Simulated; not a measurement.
## Geometry relaxation of Cu₈CO (part 1 of 3)

The run: geometry relaxation of Cu₈CO (slab, 10 atoms in the cell). Method and program: DFT LDA, scalar-relativistic, plane waves, PAW, no spin polarisation.

The structure derives from an entry of the Crystallography Open Database. The input holds or restrains some coordinates. Forces given for the steps count only the free coordinates. Figures and captions count atoms from 1; the log counts them from 0 in places.

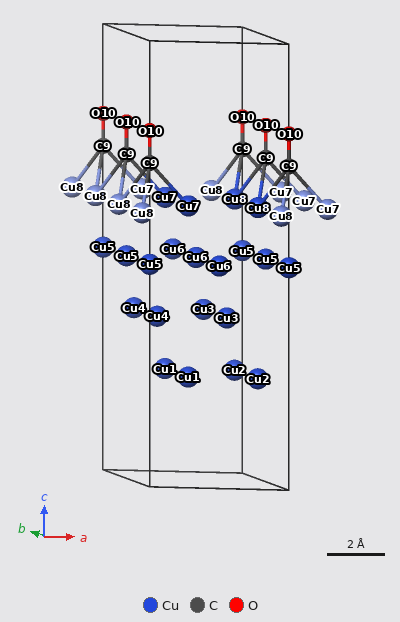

**Figure 1.** The starting structure (ball-and-stick view of the 1 × 2 repeat of the cell, with the vacuum cut short, seen slightly off an axis; neighbours outside the cell are drawn fainter; atoms are numbered from 1 in the order of the input). An atom can appear more than once, as a periodic image.

## The input
```yaml
crystal:
  lattice:
    - [4.9761055594, 0.0, 0.0]
    - [-1.2440263899, 2.1547169132, 0.0]
    - [0.0, 0.0, 26.2444597634]
  atoms:
    - { symbol: Cu, position: [0.3333333333, 0.3333333333, 0.3238778804] }
    - { symbol: Cu, position: [0.8333333333, 0.3333333333, 0.3238778804] }
    - { symbol: Cu, position: [0.6666666667, 0.6666666667, 0.4012841828] }
    - { symbol: Cu, position: [0.1666666667, 0.6666666667, 0.4012841828] }
    - { symbol: Cu, position: [0.002906982, 0.0067680628, 0.4781855248] }
    - { symbol: Cu, position: [0.502906982, 0.0067680628, 0.4781855248] }
    - { symbol: Cu, position: [0.3369719542, 0.3425274541, 0.5546239928] }
    - { symbol: Cu, position: [0.8369719542, 0.3425274541, 0.5546239928] }
    - { symbol: C, position: [0.002906982, 0.0067680628, 0.6148271753] }
    - { symbol: O, position: [0.002906982, 0.0067680628, 0.6586459474] }
basis:
  ecutwfc: 420
kpoints:
  mp_grid: { grid: [7, 13, 1] }
hamiltonian:
  xc: lda
scf:
  occupations: { method: gaussian, width: 0.1 }
output:
  forces: true
  eigenvalues: true
  write_density: true
  write_potential: true
  elf: true
  volumetric_format: npy
relax:
  adjacent_minimum: "off"
  f_tol: 0.03
  max_steps: 70
  constraints: [{ sites: [0, 1, 2, 3] }]
efield:
  axis: 3
  dipole_correction: true
```

Command:
```bash
dft run input.yaml --threads 2 --pin off --max-ram 5120MiB --backend cpu --events-out ev --progress --plain --runs-dir out
```

## The program's output
```
Engine: dft, x86_64-unknown-linux-gnu
Pseudopotentials: kind: paw
Pseudopotential: Cu, paw, valence charge 19, recommended cutoff 420 eV (normal), Cu.paw
Pseudopotential: C, paw, valence charge 4, recommended cutoff 420 eV (normal), C.paw
Pseudopotential: O, paw, valence charge 6, recommended cutoff 420 eV (normal), O.paw
Functional definition: SPW92
  exchange = slater_x
  correlation = pw_c
Crystal: 10 atoms, lattice volume = 281.396 Å³
Basis set: ecut = 420 eV, 5409 PW (Γ)
Bands: 98, of which v1, the nominal top of the filled ones, is band 81 counted from 1 (80 counted from 0)
Symmetry: 1 space group operations
Space group: P1 (ITA 1), of the structure as read, at distance tolerance 6.6e-5 Å
k-points: 46 of 91 (time reversal used)
Non-local potential: Cu, projectors of the file, l = 0: 3, l = 1: 2, l = 2: 3, l = 3: 1
Non-local potential: C, projectors of the file, l = 0: 2, l = 1: 2, l = 2: 1
Non-local potential: O, projectors of the file, l = 0: 2, l = 1: 2, l = 2: 1
PAW form: soft (Blöchl's): semilocal exchange-correlation on the pseudo side does not see the compensation charge
PAW frozen core: Cu, regenerated for the run's functional, and the local potential with it (the file was generated under x = pbe(κ = 0.804, μ = 0.2195149727645171), c = pbe(β = 0.06672455060314922))
PAW frozen core: C, regenerated for the run's functional, and the local potential with it (the file was generated under x = pbe(κ = 0.804, μ = 0.2195149727645171), c = pbe(β = 0.06672455060314922))
PAW frozen core: O, regenerated for the run's functional, and the local potential with it (the file was generated under x = pbe(κ = 0.804, μ = 0.2195149727645171), c = pbe(β = 0.06672455060314922))
PAW one-centre angular grid: Cu, 590 points (default); XC on 64 Gauss nodes
PAW one-centre angular grid: C, 110 points (default); XC on 64 Gauss nodes
PAW one-centre angular grid: O, 110 points (default); XC on 64 Gauss nodes
Initial density: superposition of atomic densities (neutral atoms: chi_scale 0, normalization atom), corrected by the library's trained network
Initial wavefunctions: pseudopotential atomic-orbital guess
Functional: x = slater, c = lda
SCF iter   1: F=—  HF=-53240.076493 eV  |F-HF|=—  |Δ(HF+E_count)|=         —  Δρ=1.45e-2  dr2=9.59e-1  ethr=1.77e-3  p=-0.050 e·Å  D=-3.21e-2 V/Å  ΔV_dip=0.84 eV  dr2_dipole=1.45e-1  V_vac-E_F(+/−)=5.86/5.02 eV  ⟨swp⟩=8.4  Hψ=21275  notcnv=0  defer=192
efield: sawtooth ramp at fractional position 0.9413 (placed from the atoms, in the widest stretch of the axis that holds none; the zero of the levels goes with the place), width 0.1000; the density the first Hamiltonian is built on has a dipole p = -0.050 e·Å; the dipole correction subtracts the counter field D = -3.21e-2 V/Å, which shifts the + side's vacuum level by +0.84 eV against the − side's; the planar-averaged density in the ramp window peaks in size at 5.8e-5 e/Å³
preconditioner: auto → LDOS  [metal: Δε(μ)=0.038 eV  Ē_g=9.464 eV  σ=0.100 eV  W_gap=0.21  n_scr=54 (ndim 8)  ℏωp=21.9 eV  f_vac=0.599  D(μ)=2.99/eV (n_scr^D=10)  β→1.0]
SCF iter   2: F=—  HF=-53240.501208 eV  |F-HF|=—  |Δ(HF+E_count)|=   4.25e-1  Δρ=3.54e-2  dr2=1.96e0  ethr=5.92e-4  p=-0.029 e·Å  D=-1.89e-2 V/Å  ΔV_dip=0.50 eV  dr2_dipole=2.72e-5  V_vac-E_F(+/−)=6.08/5.58 eV  ⟨swp⟩=2.8  Hψ=9316  notcnv=0  defer=492  recentre
SCF iter   3: F=—  HF=-53240.014365 eV  |F-HF|=—  |Δ(HF+E_count)|=   4.87e-1  Δρ=8.93e-3  dr2=1.74e-1  ethr=5.92e-4  p=-0.046 e·Å  D=-2.94e-2 V/Å  ΔV_dip=0.77 eV  dr2_dipole=2.04e-2  V_vac-E_F(+/−)=5.94/5.17 eV  ⟨swp⟩=2.8  Hψ=8334  notcnv=0  defer=492
SCF iter   4: F=—  HF=-53239.983915 eV  |F-HF|=—  |Δ(HF+E_count)|=   3.04e-2  Δρ=8.58e-4  dr2=2.97e-3  ethr=1.07e-4  p=-0.045 e·Å  D=-2.88e-2 V/Å  ΔV_dip=0.76 eV  dr2_dipole=7.73e-4  V_vac-E_F(+/−)=5.97/5.22 eV  ⟨swp⟩=2.3  Hψ=7973  notcnv=0  defer=489
SCF iter   5: F=—  HF=-53239.983912 eV  |F-HF|=—  |Δ(HF+E_count)|=   3.25e-6  Δρ=7.60e-4  dr2=1.21e-3  ethr=1.84e-6  p=-0.044 e·Å  D=-2.86e-2 V/Å  ΔV_dip=0.75 eV  dr2_dipole=1.50e-5  V_vac-E_F(+/−)=5.97/5.22 eV  ⟨swp⟩=2.8  Hψ=7996  notcnv=0  defer=489
SCF iter   6: F=—  HF=-53239.983809 eV  |F-HF|=—  |Δ(HF+E_count)|=   1.03e-4  Δρ=2.24e-4  dr2=2.09e-4  ethr=7.44e-7  p=-0.045 e·Å  D=-2.87e-2 V/Å  ΔV_dip=0.75 eV  dr2_dipole=2.06e-5  V_vac-E_F(+/−)=5.97/5.21 eV  ⟨swp⟩=2.0  Hψ=5863  notcnv=0  defer=489
SCF iter   7: F=—  HF=-53239.983874 eV  |F-HF|=—  |Δ(HF+E_count)|=   6.45e-5  Δρ=1.01e-4  dr2=3.17e-5  ethr=1.29e-7  p=-0.045 e·Å  D=-2.86e-2 V/Å  ΔV_dip=0.75 eV  dr2_dipole=3.32e-8  V_vac-E_F(+/−)=5.97/5.22 eV  ⟨swp⟩=2.0  Hψ=5849  notcnv=0  defer=489
SCF iter   8: F=-53239.983892 eV  HF=-53239.983887 eV  |F-HF|=4.55e-6  |Δ(HF+E_count)|=   1.36e-5  Δρ=3.69e-5  dr2=3.30e-6  ethr=1.39e-8  p=-0.045 e·Å  D=-2.87e-2 V/Å  ΔV_dip=0.75 eV  dr2_dipole=4.94e-8  V_vac-E_F(+/−)=5.97/5.22 eV  ⟨swp⟩=24.4  Hψ=53293  notcnv=0
SCF 1 converged in 8 iterations: F = -53239.983892 eV  dr2 = 3.30e-6
  greatest PAW one-centre occupation: 1.000 electrons in one spin orbital (limit 2), on the Cu atom at site 0 (counted from 0), in its partial waves of l = 0
relax step   1: F+E_penalty+E_count = -53239.98389192 eV  Δ(F+E_penalty+E_count) = +0.000e0 eV  max|allowed force component| = 1.417e0 eV/Å  Δτ_max = 0.0000 Å  (8 SCF iters, dr2 threshold 2.25e-5 eV, accepted)
Initial density: handed on by an earlier stage of this run
Initial wavefunctions: those handed on with the density
iter 1 solved again at ethr=2.11e-5 eV; its pass at ethr=3.10e-3 eV (dr2=3.42e-2 eV) is discarded
SCF iter   1: F=—  HF=-53240.061200 eV  |F-HF|=—  |Δ(HF+E_count)|=         —  Δρ=4.73e-3  dr2=3.61e-2  ethr=2.11e-5  p=-0.045 e·Å  D=-2.87e-2 V/Å  ΔV_dip=0.75 eV  dr2_dipole=2.01e-3  V_vac-E_F(+/−)=5.98/5.22 eV  ⟨swp⟩=2.0  Hψ=15911  notcnv=0  defer=487
efield: sawtooth ramp at fractional position 0.9413 (handed on by an earlier solve), width 0.1000; the density the first Hamiltonian is built on has a dipole p = -0.045 e·Å; the dipole correction subtracts the counter field D = -2.87e-2 V/Å, which shifts the + side's vacuum level by +0.75 eV against the − side's; the planar-averaged density in the ramp window peaks in size at 5.7e-6 e/Å³
preconditioner: auto → LDOS  [metal: Δε(μ)=0.044 eV  Ē_g=9.646 eV  σ=0.100 eV  W_gap=0.24  n_scr=54 (ndim 8)  ℏωp=21.9 eV  f_vac=0.599  D(μ)=2.90/eV (n_scr^D=10)  β→1.0]
SCF iter   2: F=—  HF=-53240.056626 eV  |F-HF|=—  |Δ(HF+E_count)|=   4.57e-3  Δρ=3.11e-3  dr2=1.68e-2  ethr=2.11e-5  p=-0.048 e·Å  D=-3.07e-2 V/Å  ΔV_dip=0.81 eV  dr2_dipole=7.71e-5  V_vac-E_F(+/−)=6.03/5.23 eV  ⟨swp⟩=3.0  Hψ=7726  notcnv=0  defer=487
SCF iter   3: F=—  HF=-53240.055537 eV  |F-HF|=—  |Δ(HF+E_count)|=   1.09e-3  Δρ=2.91e-3  dr2=1.48e-2  ethr=1.04e-5  p=-0.048 e·Å  D=-3.06e-2 V/Å  ΔV_dip=0.80 eV  dr2_dipole=3.42e-5  V_vac-E_F(+/−)=6.02/5.22 eV  ⟨swp⟩=2.1  Hψ=8060  notcnv=0  defer=488
SCF iter   4: F=—  HF=-53240.052971 eV  |F-HF|=—  |Δ(HF+E_count)|=   2.57e-3  Δρ=9.56e-4  dr2=1.68e-3  ethr=9.11e-6  p=-0.048 e·Å  D=-3.10e-2 V/Å  ΔV_dip=0.81 eV  dr2_dipole=4.14e-6  V_vac-E_F(+/−)=6.03/5.22 eV  ⟨swp⟩=2.0  Hψ=5483  notcnv=0  defer=488
SCF iter   5: F=—  HF=-53240.052685 eV  |F-HF|=—  |Δ(HF+E_count)|=   2.87e-4  Δρ=3.59e-4  dr2=2.17e-4  ethr=1.04e-6  p=-0.049 e·Å  D=-3.12e-2 V/Å  ΔV_dip=0.82 eV  dr2_dipole=9.90e-8  V_vac-E_F(+/−)=6.04/5.22 eV  ⟨swp⟩=2.0  Hψ=6870  notcnv=0  defer=488
SCF iter   6: F=-53240.052653 eV  HF=-53240.052644 eV  |F-HF|=9.30e-6  |Δ(HF+E_count)|=   4.10e-5  Δρ=6.08e-5  dr2=6.96e-6  ethr=6.17e-8  p=-0.049 e·Å  D=-3.12e-2 V/Å  ΔV_dip=0.82 eV  dr2_dipole=3.68e-7  V_vac-E_F(+/−)=6.04/5.22 eV  ⟨swp⟩=20.7  Hψ=51992  notcnv=0
SCF 2 converged in 6 iterations: F = -53240.052653 eV  dr2 = 6.96e-6
  Residual-converged pass: ⟨swp⟩=1.0  Hψ=4693  notcnv=0  max |occ|·‖R‖ = 7.1e-9 eV (tolerance 1.0e-8 eV)  dr2=6.96e-6  dr2_onsite=3.54e-6  max |Δocc| = 1.2e-11
relax step   2: F+E_penalty+E_count = -53240.05265312 eV  Δ(F+E_penalty+E_count) = -6.876e-2 eV  max|allowed force component| = 1.137e0 eV/Å  Δτ_max = 0.0512 Å  (6 SCF iters, dr2 threshold 1.00e-4 eV, accepted)
SCF iter   1: F=—  HF=-53240.242593 eV  |F-HF|=—  |Δ(HF+E_count)|=         —  Δρ=1.75e-2  dr2=5.73e-1  ethr=2.77e-3  p=-0.049 e·Å  D=-3.12e-2 V/Å  ΔV_dip=0.82 eV  dr2_dipole=2.82e-2  V_vac-E_F(+/−)=6.05/5.23 eV  ⟨swp⟩=4.6  Hψ=12289  notcnv=0  defer=448
efield: sawtooth ramp at fractional position 0.9413 (handed on by an earlier solve), width 0.1000; the density the first Hamiltonian is built on has a dipole p = -0.049 e·Å; the dipole correction subtracts the counter field D = -3.12e-2 V/Å, which shifts the + side's vacuum level by +0.82 eV against the − side's; the planar-averaged density in the ramp window peaks in size at 1.1e-5 e/Å³
preconditioner: auto → LDOS  [metal: Δε(μ)=0.013 eV  Ē_g=9.720 eV  σ=0.100 eV  W_gap=0.07  n_scr=54 (ndim 8)  ℏωp=21.9 eV  f_vac=0.602  D(μ)=3.37/eV (n_scr^D=14)  β→1.0]
SCF iter   2: F=—  HF=-53240.184036 eV  |F-HF|=—  |Δ(HF+E_count)|=   5.86e-2  Δρ=1.23e-2  dr2=2.36e-1  ethr=3.54e-4  p=-0.062 e·Å  D=-3.98e-2 V/Å  ΔV_dip=1.04 eV  dr2_dipole=8.61e-5  V_vac-E_F(+/−)=6.28/5.23 eV  ⟨swp⟩=2.6  Hψ=9116  notcnv=0  defer=492
SCF iter   3: F=—  HF=-53240.175667 eV  |F-HF|=—  |Δ(HF+E_count)|=   8.37e-3  Δρ=1.22e-2  dr2=2.68e-1  ethr=1.46e-4  p=-0.061 e·Å  D=-3.90e-2 V/Å  ΔV_dip=1.02 eV  dr2_dipole=1.23e-3  V_vac-E_F(+/−)=6.24/5.21 eV  ⟨swp⟩=2.7  Hψ=8234  notcnv=0  defer=492
SCF iter   4: F=—  HF=-53240.133744 eV  |F-HF|=—  |Δ(HF+E_count)|=   4.19e-2  Δρ=5.08e-3  dr2=4.69e-2  ethr=1.46e-4  p=-0.063 e·Å  D=-4.06e-2 V/Å  ΔV_dip=1.07 eV  dr2_dipole=4.05e-4  V_vac-E_F(+/−)=6.29/5.23 eV  ⟨swp⟩=2.0  Hψ=7032  notcnv=0  defer=498
SCF iter   5: F=—  HF=-53240.124940 eV  |F-HF|=—  |Δ(HF+E_count)|=   8.80e-3  Δρ=1.58e-3  dr2=4.55e-3  ethr=2.90e-5  p=-0.064 e·Å  D=-4.12e-2 V/Å  ΔV_dip=1.08 eV  dr2_dipole=2.42e-5  V_vac-E_F(+/−)=6.31/5.23 eV  ⟨swp⟩=2.0  Hψ=6783  notcnv=0  defer=497
SCF iter   6: F=—  HF=-53240.123952 eV  |F-HF|=—  |Δ(HF+E_count)|=   9.88e-4  Δρ=3.20e-4  dr2=1.88e-4  ethr=2.81e-6  p=-0.065 e·Å  D=-4.15e-2 V/Å  ΔV_dip=1.09 eV  dr2_dipole=1.61e-6  V_vac-E_F(+/−)=6.32/5.23 eV  ⟨swp⟩=2.4  Hψ=7257  notcnv=0  defer=497
SCF iter   7: F=—  HF=-53240.124048 eV  |F-HF|=—  |Δ(HF+E_count)|=   9.58e-5  Δρ=2.47e-4  dr2=1.30e-4  ethr=1.16e-7  p=-0.065 e·Å  D=-4.18e-2 V/Å  ΔV_dip=1.10 eV  dr2_dipole=9.24e-6  V_vac-E_F(+/−)=6.33/5.24 eV  ⟨swp⟩=2.7  Hψ=8485  notcnv=0  defer=497
SCF iter   8: F=—  HF=-53240.124060 eV  |F-HF|=—  |Δ(HF+E_count)|=   1.28e-5  Δρ=1.52e-4  dr2=5.49e-5  ethr=4.98e-8  p=-0.065 e·Å  D=-4.18e-2 V/Å  ΔV_dip=1.10 eV  dr2_dipole=4.86e-6  V_vac-E_F(+/−)=6.33/5.24 eV  ⟨swp⟩=22.6  Hψ=48266  notcnv=0
SCF iter   9: F=-53240.124064 eV  HF=-53240.124066 eV  |F-HF|=1.36e-6  |Δ(HF+E_count)|=   5.34e-6  Δρ=2.89e-5  dr2=4.89e-6  ethr=3.39e-8  p=-0.065 e·Å  D=-4.18e-2 V/Å  ΔV_dip=1.10 eV  dr2_dipole=1.22e-6  V_vac-E_F(+/−)=6.33/5.24 eV  ⟨swp⟩=15.9  Hψ=47652  notcnv=0
SCF 3 converged in 9 iterations: F = -53240.124064 eV  dr2 = 4.89e-6
relax step   3: F+E_penalty+E_count = -53240.12406442 eV  Δ(F+E_penalty+E_count) = -7.141e-2 eV  max|allowed force component| = 7.839e-1 eV/Å  Δτ_max = 0.1762 Å  (9 SCF iters, dr2 threshold 8.07e-5 eV, accepted)
SCF iter   1: F=—  HF=-53240.164623 eV  |F-HF|=—  |Δ(HF+E_count)|=         —  Δρ=7.43e-3  dr2=9.03e-2  ethr=7.00e-4  p=-0.065 e·Å  D=-4.18e-2 V/Å  ΔV_dip=1.10 eV  dr2_dipole=6.23e-3  V_vac-E_F(+/−)=6.33/5.23 eV  ⟨swp⟩=4.7  Hψ=11432  notcnv=0  defer=485
efield: sawtooth ramp at fractional position 0.9413 (handed on by an earlier solve), width 0.1000; the density the first Hamiltonian is built on has a dipole p = -0.065 e·Å; the dipole correction subtracts the counter field D = -4.18e-2 V/Å, which shifts the + side's vacuum level by +1.10 eV against the − side's; the planar-averaged density in the ramp window peaks in size at 1.1e-5 e/Å³
preconditioner: auto → LDOS  [metal: Δε(μ)=0.042 eV  Ē_g=9.745 eV  σ=0.100 eV  W_gap=0.23  n_scr=54 (ndim 8)  ℏωp=21.9 eV  f_vac=0.600  D(μ)=2.62/eV (n_scr^D=10)  β→1.0]
SCF iter   2: F=—  HF=-53240.161071 eV  |F-HF|=—  |Δ(HF+E_count)|=   3.55e-3  Δρ=5.94e-3  dr2=8.26e-2  ethr=5.57e-5  p=-0.059 e·Å  D=-3.82e-2 V/Å  ΔV_dip=1.00 eV  dr2_dipole=1.22e-3  V_vac-E_F(+/−)=6.23/5.23 eV  ⟨swp⟩=2.1  Hψ=8801  notcnv=0  defer=493
SCF iter   3: F=—  HF=-53240.157254 eV  |F-HF|=—  |Δ(HF+E_count)|=   3.82e-3  Δρ=5.85e-3  dr2=5.91e-2  ethr=5.10e-5  p=-0.062 e·Å  D=-3.97e-2 V/Å  ΔV_dip=1.04 eV  dr2_dipole=3.36e-4  V_vac-E_F(+/−)=6.28/5.24 eV  ⟨swp⟩=2.1  Hψ=8036  notcnv=0  defer=493
SCF iter   4: F=—  HF=-53240.145817 eV  |F-HF|=—  |Δ(HF+E_count)|=   1.14e-2  Δρ=1.24e-3  dr2=3.25e-3  ethr=3.65e-5  p=-0.061 e·Å  D=-3.90e-2 V/Å  ΔV_dip=1.02 eV  dr2_dipole=7.02e-5  V_vac-E_F(+/−)=6.25/5.23 eV  ⟨swp⟩=2.0  Hψ=6144  notcnv=0  defer=487
SCF iter   5: F=—  HF=-53240.145197 eV  |F-HF|=—  |Δ(HF+E_count)|=   6.19e-4  Δρ=6.67e-4  dr2=7.35e-4  ethr=2.01e-6  p=-0.060 e·Å  D=-3.87e-2 V/Å  ΔV_dip=1.02 eV  dr2_dipole=6.98e-6  V_vac-E_F(+/−)=6.24/5.23 eV  ⟨swp⟩=2.0  Hψ=7606  notcnv=0  defer=486
SCF iter   6: F=—  HF=-53240.145041 eV  |F-HF|=—  |Δ(HF+E_count)|=   1.57e-4  Δρ=1.43e-4  dr2=4.22e-5  ethr=4.54e-7  p=-0.060 e·Å  D=-3.87e-2 V/Å  ΔV_dip=1.02 eV  dr2_dipole=2.41e-6  V_vac-E_F(+/−)=6.24/5.23 eV  ⟨swp⟩=2.0  Hψ=7326  notcnv=0  defer=486
SCF iter   7: F=-53240.145046 eV  HF=-53240.145043 eV  |F-HF|=2.86e-6  |Δ(HF+E_count)|=   2.19e-6  Δρ=4.06e-5  dr2=2.78e-6  ethr=2.61e-8  p=-0.060 e·Å  D=-3.86e-2 V/Å  ΔV_dip=1.01 eV  dr2_dipole=4.14e-8  V_vac-E_F(+/−)=6.24/5.23 eV  ⟨swp⟩=21.9  Hψ=52560  notcnv=0
SCF 4 converged in 7 iterations: F = -53240.145046 eV  dr2 = 2.78e-6
relax step   4: F+E_penalty+E_count = -53240.14504568 eV  Δ(F+E_penalty+E_count) = -2.098e-2 eV  max|allowed force component| = 5.013e-2 eV/Å  Δτ_max = 0.0741 Å  (7 SCF iters, dr2 threshold 1.00e-4 eV, accepted)
iter 1 solved again at ethr=1.71e-9 eV; its pass at ethr=3.10e-3 eV (dr2=2.78e-6 eV) is discarded
```

Timing: the LDA relaxation behind this (10 atoms in its input) took 9.2 min of wall time on 2 threads of Intel Xeon at 2.7 GHz, with a peak memory of 1.2 GiB. The host was shared, and the program was a development build.
